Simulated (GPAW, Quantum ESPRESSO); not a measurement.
# X-ray absorption near the S K edge of CdS by two programs

Hawleyite (CdS), cubic, space group F4̄3m (No. 216); a = 5.833 Å. The S K edge was computed twice with PBE with a full core hole: with PAW and sums over empty bands in GPAW, and with a continued fraction in Quantum ESPRESSO's XSpectra. Each curve is scaled to a mean of 1 over the first 20 eV and counts energy from its own lowest empty level.

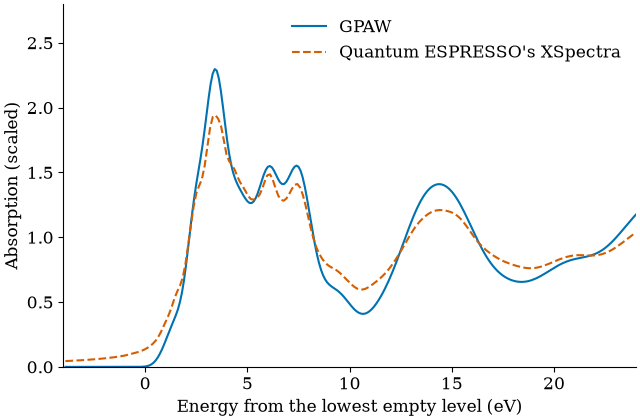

The main maxima stand at 3.4 eV, 6.1 eV and 7.4 eV in GPAW and at 3.4 eV, 6.1 eV and 7.4 eV in Quantum ESPRESSO's XSpectra. Over the window the curves differ by 6 % of the greatest height (root mean square). The broadenings aren't the same: a Gaussian of 0.9 eV full width that widens to 3.5 eV at 25 eV in GPAW, a Lorentzian of 0.4 eV half width that widens to 1.75 eV at 25 eV in Quantum ESPRESSO's XSpectra. With holes 5.8 Å apart the shape may not be converged with the size of the cell.

Run times and hardware (PBE, CdS), all on 4 MPI ranks of Arm Neoverse V2, shared host:

| program | run | atoms | k-mesh | cutoff | spectrum's k-mesh | empty bands | core hole | wall time |
| --- | --- | --- | --- | --- | --- | --- | --- | --- |
| Quantum ESPRESSO's pw.x | SCF | 2 | 8×8×8 | 44 Ry | – | – | – | 7 s |
| Quantum ESPRESSO's pw.x | SCF | 8 | 3×3×3 | 44 Ry | – | – | FCH | 28 s |
| Quantum ESPRESSO's xspectra.x | absorption spectrum | 8 | 4×4×4 | 44 Ry | – | – | FCH | 29 s |
| GPAW | core-level spectrum | 8 | 3×3×3 | 500 eV | 4×4×4 | 121 | FCH | – |

Each time is that of one step. Some steps read the files of earlier runs, which need not all be listed here.

[This study's Quantum ESPRESSO runs used version 7.5.]
